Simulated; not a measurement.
# Neighbours in ZnGeP₂, shell by shell

ZnGeP₂ (space group P4̄m2, No. 115), a = 3.769 Å and c = 5.394 Å. This is the relaxed structure, by LDA.

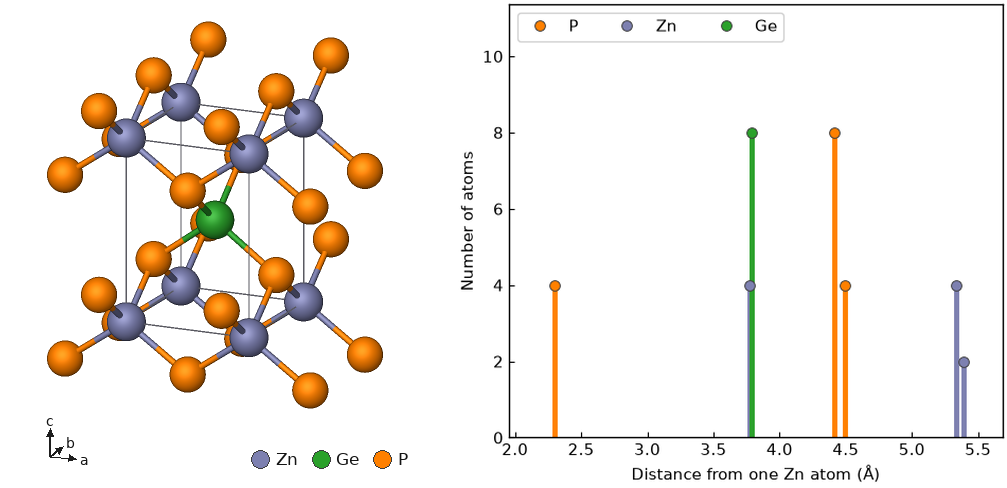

Counting outward from one Zn, the atoms come in shells: 4 P at 2.30 Å, 4 Zn at 3.77 Å, 8 Ge at 3.79 Å and 8 P at 4.41 Å. A pair distribution function has its peaks at these distances, each broadened by the atoms' motion. The nearest other Zn atoms lie 3.77 Å away, 1.64 times as far as the first shell.

| distance (Å) | element | atoms |
| --- | --- | --- |
| 2.298 | P | 4 |
| 3.769 | Zn | 4 |
| 3.792 | Ge | 8 |
| 4.414 | P | 8 |
| 4.494 | P | 4 |
| 5.330 | Zn | 4 |
| 5.394 | Zn | 2 |

The structure is taken as given: this run doesn't tell whether it is the form that the compound takes at room conditions.

The run (cell relaxation, LDA, ZnGeP2, 4 atoms, k-mesh 10×10×8, cutoff 420 eV) took 35 s on 2 threads of Arm Neoverse V1, shared host.
